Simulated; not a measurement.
# CSO: relaxation and properties, part 3 of 3

This session takes CSO and sets out to find the equilibrium cell and see whether it has a gap, which orbitals make up the states near it and how charge is shared.

DFT r2SCAN, scalar-relativistic, plane waves, PAW.

## (5) Changed: n_extra_bands 16, eigensolver.kind davidson

Contents of input.yaml:

```yaml
crystal:
  lattice:
    - [2.6878204966, -3.1478205065, -0.0097077315]
    - [2.6878204966, 3.1478205065, -0.0097077315]
    - [-0.9753250832, 0.0, 4.0144131785]
  atoms:
    - { symbol: C, position: [0.5809599748, 0.5809599748, 0.2501070585] }
    - { symbol: S, position: [0.3188204376, 0.3188204376, 0.9880813482] }
    - { symbol: O, position: [0.7760305876, 0.7760305876, 0.4450905934] }
basis:
  ecutwfc: 500
kpoints:
  mp_grid: { grid: [6, 6, 6] }
hamiltonian:
  xc: r2scan
scf:
  occupations: { method: gaussian, width: 0.02 }
  n_extra_bands: 16
  eigensolver: { kind: davidson }
output:
  forces: true
  eigenvalues: true
  stress: true
```

Launch:

```
dft run input.yaml --threads 1 --pin off --max-ram 2560MiB --backend cpu --events-out ev --progress --plain --runs-dir out
```

Log, shortened:

```text
Warning: RAYON_NUM_THREADS=1 ignored (pool sized by the plan → 1); use --threads N
scf.n_extra_bands = 16 over 8 filled bands (N_el = 16.0): the run solves 24 bands
[...]
Pseudopotentials: kind: paw
Pseudopotential: C, paw, valence charge 4, recommended cutoff 500 eV (meta_gga), C.paw
Pseudopotential: S, paw, valence charge 6, recommended cutoff 500 eV (meta_gga), S.paw
Pseudopotential: O, paw, valence charge 6, recommended cutoff 500 eV (meta_gga), O.paw
[...]
Fermi energy:    1.317776 eV
[...]
--- Forces (eV/Å), atoms counted from 1 ---
  atom   1  C      0.00025245    -0.00000000    -0.00007507
  atom   2  S      0.00037471     0.00000000     0.00050965
  atom   3  O     -0.00060815     0.00000000    -0.00043193
[...]
--- Stress (GPa, compression-positive) ---
       -0.009840       0.000000      -0.000410
        0.000000      -0.014608       0.000000
       -0.000411       0.000000      -0.006145
  P = ⅓ Tr σ = -0.0102 GPa (-0.102 kbar)
--- Band table (eV; the first three rows and the last of 68) ---
[... band rows left out ...]
[...]
```

Run time: 36 s. Hardware: 1 thread of Arm Neoverse V1, shared host; peak memory 0.5 GiB.

```
    run     ending  energy change  pressure (GPa)  gap (eV)  force (eV/Å)  cycles     time
 step 4  converged              0             0.0      5.29          0.00       -  2.3 min
variant  converged   0.0 meV/atom             0.0      5.29          0.00       8     36 s
```

With the changed band count and solver the energy agrees within 0.5 meV/atom.

## (6) Bands, states and charges

Contents of input.yaml:

```yaml
crystal:
  lattice:
    - [2.6878204966, -3.1478205065, -0.0097077315]
    - [2.6878204966, 3.1478205065, -0.0097077315]
    - [-0.9753250832, 0.0, 4.0144131785]
  atoms:
    - { symbol: C, position: [0.5809599748, 0.5809599748, 0.2501070585] }
    - { symbol: S, position: [0.3188204376, 0.3188204376, 0.9880813482] }
    - { symbol: O, position: [0.7760305876, 0.7760305876, 0.4450905934] }
basis:
  ecutwfc: 500
kpoints:
  mp_grid: { grid: [6, 6, 6] }
  band_path:
    path:
      - [[0.0, 0.0, 0.0], [-0.5, 0.5, 0.0], [-0.5, 0.5, 0.5], [0.0, 0.0, 0.5], [0.0, 0.0, 0.0]]
      - [[-0.5, 0.0, 0.5], [0.0, 0.0, 0.0], [-0.5, 0.0, 0.0]]
    npoints: 14
hamiltonian:
  xc: r2scan
scf:
  occupations: { method: gaussian, width: 0.02 }
  n_extra_bands: 7
output:
  forces: true
  stress: true
  eigenvalues: true
  populations: true
  dos: { projected: true, de: 0.02, nscf_kmesh: { grid: [9, 9, 9] } }
  bader: true
  write_density: true
  write_potential: true
  elf: true
  volumetric_format: npy
```

Launch:

```
dft run input.yaml --threads 1 --pin off --max-ram 2560MiB --backend cpu --events-out ev --progress --plain --runs-dir out
```

Log:

```text
Warning: RAYON_NUM_THREADS=1 ignored (pool sized by the plan → 1); use --threads N
scf.n_extra_bands = 7 over 8 filled bands (N_el = 16.0): the run solves 15 bands
[... 11 set-up lines as earlier in the session ...]
Crystal: 3 atoms, lattice volume = 67.870 Å³
Basis set: ecut = 500 eV, 1729 PW (Γ), exchange–correlation on 128×128×128 points (64 copies of the dense FFT grid, shifted against one another)
Bands: 15, of which v1, the nominal top of the filled ones, is band 8 counted from 1 (7 counted from 0)
[... 2 set-up lines as earlier in the session ...]
k-points: 68 of 216 (time reversal used)
[... 13 set-up lines as earlier in the session ...]
SCF iter   1: F=—  HF=-1725.082937 eV  |F-HF|=—  |Δ(HF+E_count)|=         —  Δρ=1.00e-2  dr2=9.35e-2  dr2_τ=3.29e-1  ethr=1.77e-3  ⟨swp⟩=6.7  Hψ=7191  notcnv=0
preconditioner: auto → none  [insulator: Δε(μ)=5.336 eV  Ē_g=14.403 eV  σ=0.020 eV  W_gap=1.00  n_scr=12 (ndim 8)  ℏωp=16.9 eV  f_vac=0.140  D(μ)=0.00/eV (n_scr^D=0)  ε∞_Penn≈2.4]
SCF iter   2: F=—  HF=-1725.089879 eV  |F-HF|=—  |Δ(HF+E_count)|=   6.94e-3  Δρ=6.41e-3  dr2=3.42e-2  dr2_τ=7.07e-3  ethr=5.84e-4  ⟨swp⟩=3.3  Hψ=2456  notcnv=0  defer=119
SCF iter   3: F=—  HF=-1725.080750 eV  |F-HF|=—  |Δ(HF+E_count)|=   9.13e-3  Δρ=2.17e-3  dr2=1.30e-3  dr2_τ=1.00e-4  ethr=2.14e-4  ⟨swp⟩=2.1  Hψ=1684  notcnv=0  defer=119
SCF iter   4: F=—  HF=-1725.079236 eV  |F-HF|=—  |Δ(HF+E_count)|=   1.51e-3  Δρ=6.78e-4  dr2=2.94e-4  dr2_τ=2.83e-5  ethr=8.12e-6  ⟨swp⟩=2.8  Hψ=1749  notcnv=0  defer=119
SCF iter   5: F=—  HF=-1725.079168 eV  |F-HF|=—  |Δ(HF+E_count)|=   6.79e-5  Δρ=3.66e-4  dr2=8.15e-5  dr2_τ=1.16e-5  ethr=1.84e-6  ⟨swp⟩=2.6  Hψ=1451  notcnv=0  defer=119
SCF iter   6: F=—  HF=-1725.079148 eV  |F-HF|=—  |Δ(HF+E_count)|=   1.99e-5  Δρ=1.11e-4  dr2=5.75e-6  dr2_τ=3.14e-7  ethr=5.10e-7  ⟨swp⟩=1.9  Hψ=1345  notcnv=0  defer=119
SCF iter   7: F=—  HF=-1725.079147 eV  |F-HF|=—  |Δ(HF+E_count)|=   1.50e-6  Δρ=2.46e-5  dr2=2.94e-7  dr2_τ=1.56e-8  ethr=3.59e-8  ⟨swp⟩=2.1  Hψ=1333  notcnv=0  defer=119
SCF iter   8: F=-1725.079147 eV  HF=-1725.079147 eV  |F-HF|=2.46e-9  |Δ(HF+E_count)|=  8.16e-10  Δρ=2.76e-6  dr2=2.19e-9  dr2_τ=2.73e-10  ethr=6.25e-10  ⟨swp⟩=14.1  Hψ=7211  notcnv=0
SCF 1 converged in 8 iterations: F = -1725.079147 eV  dr2 = 2.19e-9
NSCF: frozen V_eff on 86 k-points
NSCF: frozen V_eff on 205 k-points
SCF converged after 8 iterations
Free energy (F): -1725.079147 eV
Harris-Foulkes:  -1725.079147 eV  (|F-HF|=2.46e-9)
Internal energy: -1725.079147 eV  (E = F + TS)
E sigma→0 (E₀):  -1725.079147 eV
Fermi energy:    1.317785 eV
--- Per-component energies (eV) ---
  E_band       = -137.683025
  E_kinetic    = 365.641535
  E_local      = -985.385685  (includes V_loc(G=0)·N_el)
  E_nonlocal   = 104.532196
  E_hartree    = 335.416408
  E_xc         = -207.683141
  E_vxc        = -260.837423  (∫ρ·V_xc dr)
  E_paw        = -870.367081  (= ΣΔE_a)
  E_vpaw       = -48.789459  (= ΣTr[D̂ρ^β])
  E_aug_tail   = 0.001015  (compensation charges beyond the density's cutoff)
  E_vtau       = 16.322699  (kinetic-family band-sum trace: ∫τ·v_τ [+ j·A + Jᵃ·Aᵃ] dr)
  E_ewald      = -467.067912
  E_core_change = -0.166481  (= ΣΔE_core)
  E_smearing   = -0.000000  (= −TS)
  E_closure    = 0.000000  (closes the sum)
  Σ components = -1725.079147   (vs F -1725.079147, Δ=0.00e0)
--- Forces (eV/Å), atoms counted from 1 ---
  atom   1  C      0.00027495    -0.00000000    -0.00005462
  atom   2  S      0.00034013     0.00000000     0.00047809
  atom   3  O     -0.00058783     0.00000000    -0.00041351
  max |Σ_I F_I| component: 2.72e-5 eV/Å
--- Stress (GPa, compression-positive) ---
       -0.009690       0.000000      -0.000302
        0.000000      -0.014577       0.000000
       -0.000303       0.000000      -0.006016
  P = ⅓ Tr σ = -0.0101 GPa (-0.101 kbar)
--- Band table (eV; the first three rows and the last of 68) ---
  k-point 0: bands = ["-24.0013", "-15.4791", "-8.3198", "-5.7958", "-5.7941", "-5.5987", "-1.5200", "-1.5165", "3.9608", "3.9630", "5.0013", "7.9456", "11.2990", "11.3099", "13.0094"]
  k-point 1: bands = ["-23.9981", "-15.4751", "-8.2296", "-5.9346", "-5.8002", "-5.6851", "-1.6237", "-1.4728", "3.9935", "4.1131", "5.5182", "7.9118", "10.7155", "11.2475", "12.6450"]
  k-point 2: bands = ["-23.9917", "-15.4669", "-8.0072", "-6.2835", "-5.8206", "-5.8087", "-1.8200", "-1.3763", "4.0577", "4.4976", "6.6584", "7.8649", "9.9199", "10.2930", "12.5814"]
  k-point 67: bands = ["-23.9704", "-15.3536", "-7.9750", "-6.2290", "-6.2269", "-6.1481", "-1.9889", "-1.9852", "4.9464", "4.9486", "6.6651", "9.0648", "9.0827", "12.3114", "12.6260"]
--- Löwdin populations: 3 sites ---
  site symbol       q [e]
     0      C      3.6892
     1      S      5.8734
     2      O      6.2235
  spilling = 0.013364 (of n_electrons = 16.000000)
--- Bader charges: 3 sites ---
  site symbol  charge [e]  shift [e]
     0      C      0.5764     0.0094
     1      S      0.5874     0.0130
     2      O     -1.1638     0.0036
  estimated error of the sums over rays = 4.8e-4 e
```

It took 1.7 min on 1 thread of Arm Neoverse V1, shared host; peak memory 0.5 GiB.

Site by site:

```
atom  Löwdin electrons  Bader charge (e)  Bader volume (Å³)
  C1              3.69             +0.58               11.8
  S2              5.87             +0.59               33.4
  O3              6.22             -1.16               21.8
```

The Löwdin counts miss 0.21 of the 16 electrons, which the atomic orbitals do not span, so they are no charges.

From bands.tsv, the levels nearest the gap at the path's corners, in eV from the valence-band top:

| point | band 5 | band 6 | band 7 | band 8 | band 9 | band 10 | band 11 | band 12 |
| --- | --- | --- | --- | --- | --- | --- | --- | --- |
| Γ | -4.47 | -4.27 | -0.20 | -0.19 | 5.29 | 5.29 | 6.33 | 9.27 |
| Y | -4.60 | -4.38 | -0.26 | -0.20 | 5.32 | 5.81 | 7.61 | 9.52 |
| M | -4.90 | -4.82 | -0.66 | -0.66 | 6.27 | 6.27 | 7.99 | 10.39 |
| A | -4.56 | -4.49 | -0.59 | 0.00 | 5.41 | 6.04 | 8.89 | 9.16 |
| Γ | -4.47 | -4.27 | -0.20 | -0.19 | 5.29 | 5.29 | 6.33 | 9.27 |
| L2 | -4.60 | -4.38 | -0.26 | -0.21 | 5.32 | 5.81 | 7.61 | 9.52 |
| Γ | -4.47 | -4.27 | -0.20 | -0.19 | 5.29 | 5.29 | 6.33 | 9.27 |
| V2 | -4.56 | -4.49 | -0.58 | 0.00 | 5.41 | 6.03 | 8.89 | 9.15 |

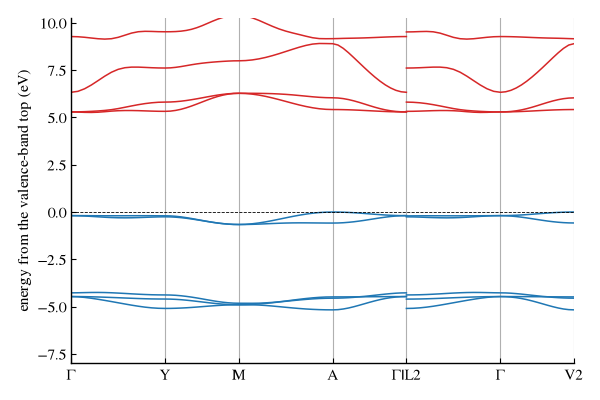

Bands along the path; filled bands blue, empty bands red. Deeper bands lie below the window drawn.

Counts of states by energy window (eV from the valence-band top), total and by projection:

| from | to | total | C 2s | C 2p | S 3s | S 3p | O 2p |
| --- | --- | --- | --- | --- | --- | --- | --- |
| -6 | -5 | 0.41 | 0.01 | 0.12 | 0.04 | 0.08 | 0.15 |
| -5 | -4 | 5.59 | 0.09 | 1.56 | 0.51 | 0.95 | 2.33 |
| -4 | -3 | 0.00 | 0.00 | 0.00 | 0.00 | 0.00 | 0.00 |
| -3 | -2 | 0.00 | 0.00 | 0.00 | 0.00 | 0.00 | 0.00 |
| -2 | -1 | 0.00 | 0.00 | 0.00 | 0.00 | 0.00 | 0.00 |
| -1 | 0 | 3.99 | 0.00 | 0.21 | 0.00 | 2.86 | 0.88 |
| 0 | 1 | 0.01 | 0.00 | 0.00 | 0.00 | 0.01 | 0.00 |
| 1 | 2 | 0.00 | 0.00 | 0.00 | 0.00 | 0.00 | 0.00 |
| 2 | 3 | 0.00 | 0.00 | 0.00 | 0.00 | 0.00 | 0.00 |
| 3 | 4 | 0.00 | 0.00 | 0.00 | 0.00 | 0.00 | 0.00 |
| 4 | 5 | 0.00 | 0.00 | 0.00 | 0.00 | 0.00 | 0.00 |
| 5 | 6 | 3.35 | 0.01 | 1.58 | 0.00 | 0.71 | 0.70 |
| 6 | 7 | 0.70 | 0.01 | 0.32 | 0.00 | 0.14 | 0.14 |
| 7 | 8 | 1.00 | 0.30 | 0.04 | 0.04 | 0.24 | 0.04 |
| 8 | 9 | 0.96 | 0.25 | 0.04 | 0.05 | 0.24 | 0.03 |
| 9 | 10 | 1.82 | 0.11 | 0.12 | 0.05 | 0.27 | 0.02 |

Below -6 eV lie 6 or so more states.

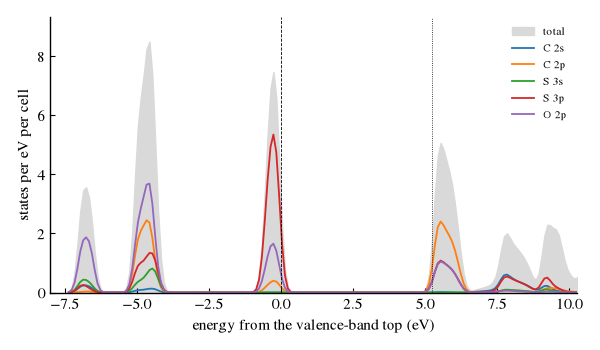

Total and projected density of states, smoothed over about 0.40 eV. The dotted line marks the lowest empty level found on the path.

Axes a, b and c in the maps are those of this run's conventional cell (a, b, c = 6.287, 6.287, 5.943 Å).

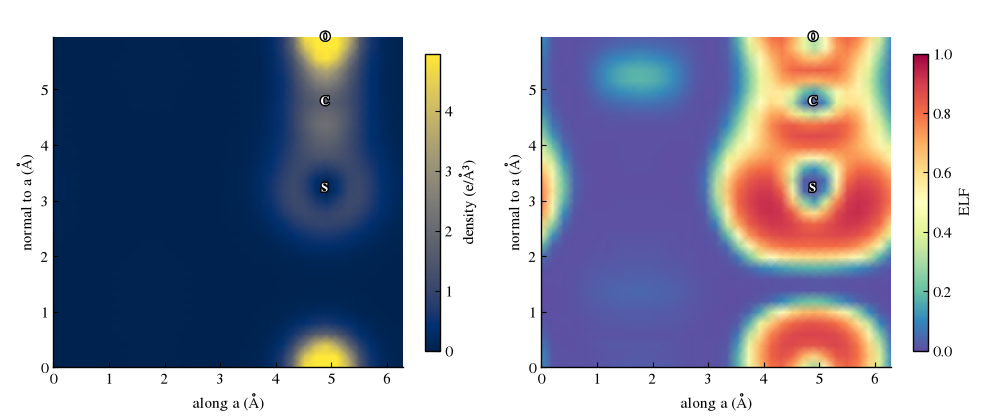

Density (left) and ELF (right) in a lattice plane of the grid's cell (edges 6.29 and 5.94 Å, at 0.223 of the third edge), which holds C and S and O. Only atoms in the plane are labelled; the density scale stops at 4.95 e/Å³. Both are smooth fields of the valence electrons: close to the nuclei they are not physical.

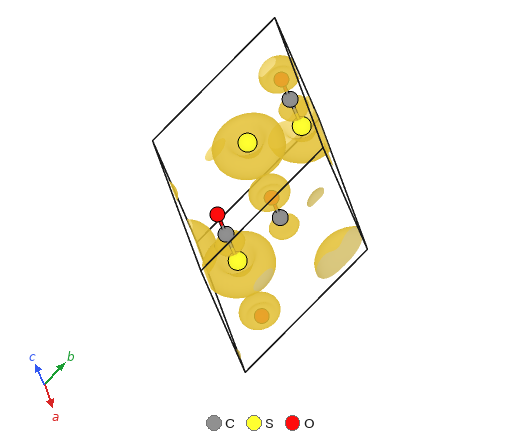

Surface of ELF = 0.83, drawn in one cell.

Outside the cores ELF peaks at 0.93 beside S, off the lines to its neighbours, 0.9 Å from S; 0.89 beside O, off the lines to its neighbours, 0.6 Å from O; 0.87 on the C–S line, 0.6 Å from C.

## (7) What came out

The summary covers parts 1 to 3. Changes of volume or cell count from the first structure of part 1.

| quantity | value |
| --- | --- |
| relaxed cell (conventional) | a = 6.287 Å, b = 6.287 Å, c = 5.943 Å, α = 90.00°, β = 90.00°, γ = 120.00° |
| space group (0.01 Å) | R3m (No. 160) |
| volume | 22.62 Å³/atom |
| formation energy (elements from runs with the same settings, not shown) | -0.54 eV/atom |
| gap | 5.26 eV, indirect on the path |
| Bader charges | C +0.58, S +0.59, O -1.16 e |
| step 5, run with n_extra_bands 16, eigensolver.kind davidson (against step 4) | 0.0 meV/atom |

What this shows: The relaxed volume is 13.2 % smaller than at the start. The shape changed too: the edges of the input's cell moved by -7.3, -7.3, -2.7 %. The gap is 5.26 eV, with the valence top at V2 and the conduction bottom between Γ and Y on the path. Of the projected weight, the top eV of the valence band is S 3p (72 %), and the lowest eV of the conduction band C 2p (53 %) and S 3p (24 %). Bader charges of up to 1.2 e point to polar bonding.
